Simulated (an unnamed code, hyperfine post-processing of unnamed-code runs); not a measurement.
# Reading the 7Li spectrum of Li2TiFeO4

Calculated values: DFT, PBEsol+U, plane-wave PAW, default files (PAW set soft_2), collinear spin, scalar-relativistic (unnamed code), contact and point-dipole shifts scaled to 298 K with Θ = 0 K (a pure Curie law); spin-only moments, above the ordering temperature.

```xyz
16
Lattice="5.2655 0.0000 0.0000 0.0072 5.9787 0.0000 1.7955 2.9854 4.8935" Properties=species:S:1:pos:R:3 pbc="T T T"
Fe    0.8977    1.4927    2.4468
Fe    0.9013    4.4821    2.4468
Ti    3.6565    2.9875    2.3862
Ti    3.4117    5.9767    2.5073
O     4.2808    4.4414    1.3108
O     4.2782    1.5322    1.3107
O     2.7874    4.5227    3.5828
O     2.7900    7.4320    3.5829
O     1.9634    5.9780    1.2934
O     1.8590    2.9874    1.4387
O     5.1048    2.9861    3.6002
O     5.2092    5.9767    3.4548
Li    2.6389    4.5045    0.0001
Li    4.4293    4.4596    4.8934
Li    0.0000    0.0000    0.0000
Li    0.0036    2.9894    0.0000
```

7Li MAS at 2.35 T (38.9 MHz), 30 kHz, 298 K; contact and dipolar shift alone, no orbital or quadrupolar part; lines under 1.5 % of the strongest are left out. NMR lines, with heights relative to the strongest:

```tsv
position (ppm)	intensity
-2473.4	4.5
-2465.8	4.5
-1701.9	15
-1694.4	15
-1265.1	1.8
-930.5	43
-922.9	43
-493.6	13
-159.0	29
-151.5	29
277.8	93
612.4	23
619.9	23
1049.2	100
1383.8	18
1391.4	18
1820.7	38
2155.3	7.2
2162.8	7.2
2592.1	31
2926.7	1.9
2934.2	1.9
3363.5	6.3
4135.0	1.6
```

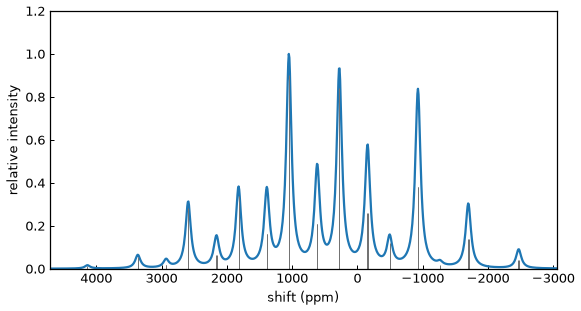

The NMR spectrum, broadened with Lorentzians of width 96 ppm; bars mark the lines.

Q: Find the isotropic shifts among the lines and assign them to the Li sites.

Sidebands are spaced by 771 ppm (the spinning rate over the resonance of 38.9 MHz). An isotropic line need not be the tallest: it is the area-weighted centre of its own family of sidebands, and the one that stays put when the rate is changed. Isotropic shifts: 1049 ppm for atom 13 and the 1 atom equivalent to it (8 Fe through links of 89° (4) and 168 to 172° (6)), reduced anisotropy 2087 ppm; -152 ppm for atom 15 (4 Fe through links of 83 to 85° (8)), reduced anisotropy 2596 ppm; -159 ppm for atom 16 (4 Fe through links of 86° (8)), reduced anisotropy 2596 ppm. The families' total areas stand as 2:1:1; where areas are equal the match rests on the calculation.

Cost of the run (unnamed code, SCF and fields at the nuclei, PBEsol+U, spin-polarised, Li2TiFeO4, 16 atoms, k-mesh 5×5×5, cutoff 420 eV): 46 s of wall time on 4 threads of Arm Neoverse V2, shared host.

[Logs are printed without paths, hosts, clocks, repeated set-up lines and the standing remarks that a program may print on its own settings, such as how far it seeks lower states.]

[Hosts, paths, dates, database ids (printed as entryN), source tags and the programs' standing remarks are cut or masked in the printed files.]
